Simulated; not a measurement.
# Al$_{2}$O$_{3}$: 7 runs along one coordinate

System: Al$_{2}$O$_{3}$ (5 atoms in the cell).
Method: DFT LDA+D3(BJ), scalar-relativistic, plane waves, PAW, no spin polarisation.

The 7 runs differ only in the geometry, by a strain of the cell at fixed fractional positions. Against run 4, the strain is εxx = −0.34 η, εyy = −0.34 η and εzz = η. The structure derives from a Materials Project entry.

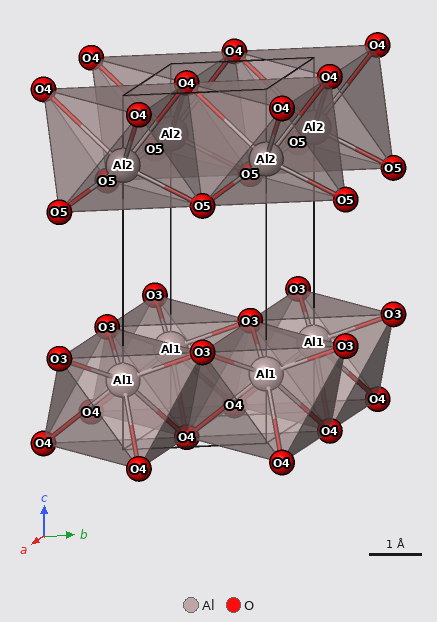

Figure 1. The structure of run 4 (polyhedral view of the cell of the calculation, seen slightly off an axis; polyhedra are completed across the faces of the cell; atoms are numbered from 1 in the order of the input).

## Input of run 4
```yaml
crystal:
  lattice:
    - [2.8428, 0.0, 0.0]
    - [-1.4214, 2.4619370179, 0.0]
    - [0.0, 0.0, 7.0956]
  atoms:
    - { symbol: Al, position: [0.0, 0.0, 0.1965910739] }
    - { symbol: Al, position: [0.0, 0.0, 0.8034089261] }
    - { symbol: O, position: [0.3333333333, 0.6666666667, 0.2931479054] }
    - { symbol: O, position: [0.6666666667, 0.3333333333, 0.0] }
    - { symbol: O, position: [0.3333333333, 0.6666666667, 0.7068520946] }
basis:
  ecutwfc: 520.0
kpoints:
  mp_grid: { grid: [9, 9, 4] }
hamiltonian:
  xc: lda
  dispersion: d3bj
scf:
  occupations: { method: gaussian, width: 0.05 }
output:
  forces: true
  stress: true
  eigenvalues: true
```

Command:
```bash
dft run input.yaml --threads 1 --pin off --max-ram 2048MiB --backend cpu --events-out ev --progress --plain --runs-dir out
```

Lattice vectors (Å) and fractional positions of run 4:
```
   2.842800    0.000000    0.000000
  -1.421400    2.461937    0.000000
   0.000000    0.000000    7.095600
Al  0.000000  0.000000  0.196591
Al  0.000000  0.000000  0.803409
O   0.333333  0.666667  0.293148
O   0.666667  0.333333  0.000000
O   0.333333  0.666667  0.706852
```

Run 2 differs from it as follows:
```diff
-    - [2.8428, 0.0, 0.0]
-    - [-1.4214, 2.4619370179, 0.0]
-    - [0.0, 0.0, 7.0956]
+    - [2.8852, 0.0, 0.0]
+    - [-1.4426, 2.498656495, 0.0]
+    - [0.0, 0.0, 6.7833]
```

## Results, with one run withheld

```csv
run,strain parameter η (%),"free energy per atom, from the lowest run given (meV)",pressure (GPa),gap on the mesh (eV)
1,−6.6022,37.39,−6.94,3.75
2,−4.4032,?,?,?
3,−2.2016,0.70,−6.88,4.36
4,0.0000,0.00,−6.50,4.62
5,2.1995,10.55,−5.94,4.85
6,4.4012,32.01,−5.17,5.03
7,6.6003,64.08,−4.25,4.99
```

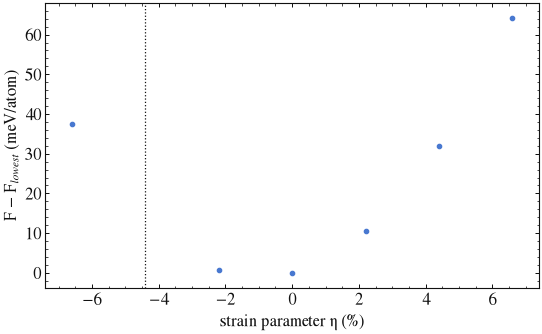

Figure 2. Free energy per atom of the runs given; the dotted line marks run 2.

Estimate the energy of run 2 from the others.

A cubic polynomial in the coordinate, fitted to the 6 runs given, misses them by at most 0.02 meV per atom. With x = η − 0.7329, it reads F = 2.2688 + 3.9591 x + 1.1525 x² − 0.0054516 x³ (meV per atom). At run 2 it gives 13.08 meV per atom, and the run itself gives 13.04. The fit has its minimum at η = −0.9643 %. The gap on the mesh lies between 3.75 eV (run 1) and 5.03 eV (run 6); run 2 has 4.06 eV. These are gaps of this functional on this mesh, which can miss the band edges; they aren't the measured gap.

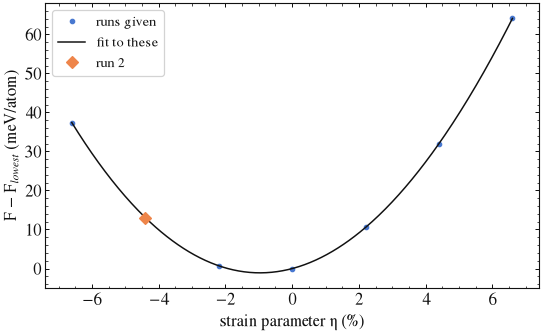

Figure 3. The fit and the withheld run.

## Output, shortened to warnings, some set-up lines, iterations and results (run 2)
```
Warning: the engine holds no damping parameters fitted to this dispersion correction and functional, so the run takes those fitted to pbe (hamiltonian.dispersion, under Limitations)
Basis set: ecut = 520 eV, 1345 PW (Γ)
Symmetry: 12 space group operations
k-points: 36 of 324 (time reversal used)
Initial density: superposition of atomic densities (neutral atoms: chi_scale 0, normalization atom), corrected by the library's trained network
[...]
SCF iter   1: F=—  HF=-2699.551592 eV  |F-HF|=—  |Δ(HF+E_count)|=         —  Δρ=1.41e-2  dr2=8.50e-2  ethr=1.77e-3  ⟨swp⟩=6.1  Hψ=3719  notcnv=0
SCF iter   2: F=—  HF=-2699.530584 eV  |F-HF|=—  |Δ(HF+E_count)|=   2.10e-2  Δρ=7.22e-3  dr2=1.37e-2  ethr=3.54e-4  ⟨swp⟩=2.6  Hψ=1415  notcnv=0  defer=36
SCF iter   3: F=—  HF=-2699.526243 eV  |F-HF|=—  |Δ(HF+E_count)|=   4.34e-3  Δρ=1.85e-3  dr2=7.39e-4  ethr=5.72e-5  ⟨swp⟩=2.1  Hψ=1074  notcnv=0
SCF iter   4: F=—  HF=-2699.526077 eV  |F-HF|=—  |Δ(HF+E_count)|=   1.66e-4  Δρ=1.10e-3  dr2=4.68e-4  ethr=3.08e-6  ⟨swp⟩=2.1  Hψ=923  notcnv=0
SCF iter   5: F=—  HF=-2699.525960 eV  |F-HF|=—  |Δ(HF+E_count)|=   1.17e-4  Δρ=1.30e-4  dr2=4.79e-6  ethr=1.95e-6  ⟨swp⟩=2.3  Hψ=863  notcnv=0
SCF iter   6: F=—  HF=-2699.525958 eV  |F-HF|=—  |Δ(HF+E_count)|=   2.37e-6  Δρ=4.51e-5  dr2=4.66e-7  ethr=1.99e-8  ⟨swp⟩=2.2  Hψ=955  notcnv=0
SCF iter   7: F=-2699.525958 eV  HF=-2699.525958 eV  |F-HF|=9.10e-9  |Δ(HF+E_count)|=   2.26e-8  Δρ=9.51e-6  dr2=1.89e-8  ethr=4.17e-10  ⟨swp⟩=6.1  Hψ=2875  notcnv=0
SCF 1 converged in 7 iterations: F = -2699.525958 eV  dr2 = 1.89e-8
SCF converged after 7 iterations
Free energy (F): -2699.525958 eV
Harris-Foulkes:  -2699.525958 eV  (|F-HF|=9.10e-9)
Internal energy: -2699.525958 eV  (E = F + TS)
E sigma→0 (E₀):  -2699.525958 eV
Fermi energy:    7.933057 eV
--- Per-component energies (eV) ---
  E_band       = -18.873000
  E_kinetic    = 584.119384
  E_local      = -1225.320465  (includes V_loc(G=0)·N_el)
  E_nonlocal   = 170.421015
  E_hartree    = 458.302083
  E_xc         = -300.643414
  E_vxc        = -344.137906  (∫ρ·V_xc dr)
  E_paw        = -1329.953490  (= ΣΔE_a)
  E_vpaw       = -120.562692  (= ΣTr[D̂ρ^β])
  E_aug_tail   = 0.002305  (compensation charges beyond the density's cutoff)
  E_ewald      = -1055.825176
  E_disp       = -1.030397  (pairwise vdW)
  E_core_change = 0.402198  (= ΣΔE_core)
  E_smearing   = -0.000000  (= −TS)
  E_closure    = -0.000000  (closes the sum)
  Σ components = -2699.525958   (vs F -2699.525958, Δ=0.00e0)
--- Forces (eV/Å), atoms counted from 1 ---
  atom   1  Al     0.00000000    -0.00000000     0.74069091
  atom   2  Al     0.00000000    -0.00000000    -0.74069091
  atom   3  O     -0.00000000     0.00000000    -0.25576928
  atom   4  O     -0.00000000    -0.00000000     0.00000000
  atom   5  O     -0.00000000     0.00000000     0.25576928
  max |Σ_I F_I| component: 1.48e-16 eV/Å
--- Stress (GPa, compression-positive) ---
      -12.938255       0.000000       0.000000
        0.000000     -12.938255       0.000000
        0.000000       0.000000       4.760182
  P = ⅓ Tr σ = -7.0388 GPa (-70.388 kbar)
```

Notes on the run: the dispersion correction has no parameters fitted for this combination and takes those fitted for PBE.

Cost: 7 timed runs behind this (LDA+D3(BJ) single point; inputs of 5 atoms) took 3.6 to 4.4 s of wall time each (median 4 s), on one thread of Intel Xeon Platinum 8259CL (Skylake/Cascade Lake). The hosts were shared with other jobs. The program was a development build.
